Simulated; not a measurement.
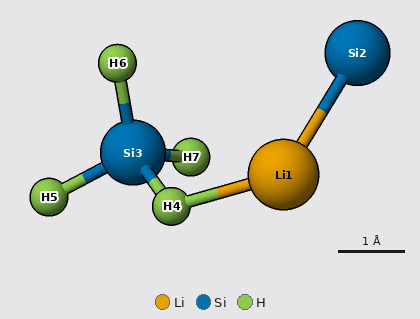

The structure (ball-and-stick view, seen at a tilt; atoms are numbered from 1 in the order of the input). Sticks mark near contacts.

**Run report: LiSi2H4, single-point calculation**

- system: LiSi2H4, multiplicity 2
- method: UKS wB97M-V/def2-TZVPP

The geometry comes from this level: PBE0-D4/def2-TZVP.

Output:
```
Functional definition: wB97M-V
  name "wB97M-V"
  cite "Mardirossian & Head-Gordon, J. Chem. Phys. 144, 214110 (2016) doi:10.1063/1.4952647"
  cite "Becke, J. Chem. Phys. 107, 8554 (1997) doi:10.1063/1.475007"
  cite "Vydrov & Van Voorhis, J. Chem. Phys. 133, 244103 (2010) doi:10.1063/1.3521275"
  # Of w^i u^j: cxij and so on, Table III.
  parameter omega = 0.3/bohr
  parameter cx = 0.15
  parameter cx01 = 1.007
  parameter cx10 = 0.259
  parameter css00 = 0.443
  parameter css04 = -1.437
  parameter css10 = -4.535
  parameter css20 = -3.390
  parameter css43 = 4.278
  parameter cos00 = 1.000
  parameter cos10 = 1.358
  parameter cos20 = 2.924
  parameter cos21 = -8.812
  parameter cos60 = -1.390
  parameter cos61 = 9.142
  parameter b = 6.0
  parameter c = 0.01
  gx(w, u) = 1 - cx + cx01*u + cx10*w
  gss(w, u) = css00 + css04*u^4 + css10*w + css20*w^2 + css43*w^4*u^3
  gos(w, u) = cos00 + cos10*w + (cos20 + cos21*u)*w^2 + (cos60 + cos61*u)*w^6
  exchange = spin_sum(e_x_unif_sr(omega)*gx(b97_w, b97_u_x)) + cx*exact_x_sr(omega) + exact_x_lr(omega)
  correlation = spin_sum(e_c_pw_mod_same_spin*gss(b97_w, b97_u_same))
      + integral(e_c_pw_mod_opposite_spin*gos(b97_w_opposite, b97_u_opposite)) + vv10(b, c)
963 factors; their error is unknown
251 factors; integrals over basis functions are off by at most 2.3e-5 eV
mean field evaluation 1: about -16019.5992 eV, gradient 6.5e0 eV
mean field evaluation 2: about -16019.9760 eV, gradient 1.7e0 eV
mean field evaluation 4: about -16020.0166 eV, gradient 2.0e-1 eV
mean field evaluation 8: about -16020.0304 eV, gradient 6.4e-2 eV
mean field evaluation 16: about -16020.0316 eV, gradient 1.5e-2 eV
mean field evaluation 32: about -16020.0942 eV, gradient 5.6e-5 eV
mean field evaluation 64: about -16020.0874 eV, gradient 1.7e-2 eV
mean field evaluation 96: about -16020.0874 eV, gradient 4.5e-2 eV
mean field -16020.09424718 eV, -588.7276047741 hartree, gradient 7.0e-6 eV, S^2 1.338928; 8 other end points of the search recorded, 0 dependent functions left out
reference -16020.09430515 eV, -588.7276069043 hartree; 18, 17 occupied and 141, 142 virtual orbitals, 963 factors
Total energy: -16020.09430515 eV, -588.7276069043 hartree
```

This output came from the following input.

Input:
```yaml
crystal:
  periodic: [false, false, false]
  atoms:
    - {symbol: Li, position_ang: [-0.962530, -1.854782, -0.337963]}
    - {symbol: Si, position_ang: [-2.299330, -1.106402, 1.561379]}
    - {symbol: Si, position_ang: [0.642523, 0.610140, -0.212770]}
    - {symbol: H, position_ang: [0.459906, -0.712897, -0.916215]}
    - {symbol: H, position_ang: [1.837593, 1.189349, -0.886011]}
    - {symbol: H, position_ang: [-0.545592, 1.453597, -0.454178]}
    - {symbol: H, position_ang: [0.923749, 0.364448, 1.216641]}
basis:
  gaussian: {orbitals: def2-TZVPP}
magnetization: {spin_polarized: true, initial_magnetization: 1}
hamiltonian: {xc: {name: wB97M-V}}
```

Launch command:
```bash
dft run in.yaml --threads 2 --pin off --events-out ev --progress --plain --max-ram 4352MiB
```

Summary:

```csv
quantity,value
outcome,converged
total energy,−16020.0943 eV
⟨S²⟩,1.339
SCF solution under orbital rotations,stable
hardware,"2 threads of Arm Neoverse V2, 23 GiB of memory available, shared host"
wall time,2.1 min (CPU time 4.2 min)
peak memory,0.73 GiB
```

Notes:

⟨S²⟩ is 1.34 against 0.75 for a pure state: the solution is spin-contaminated.
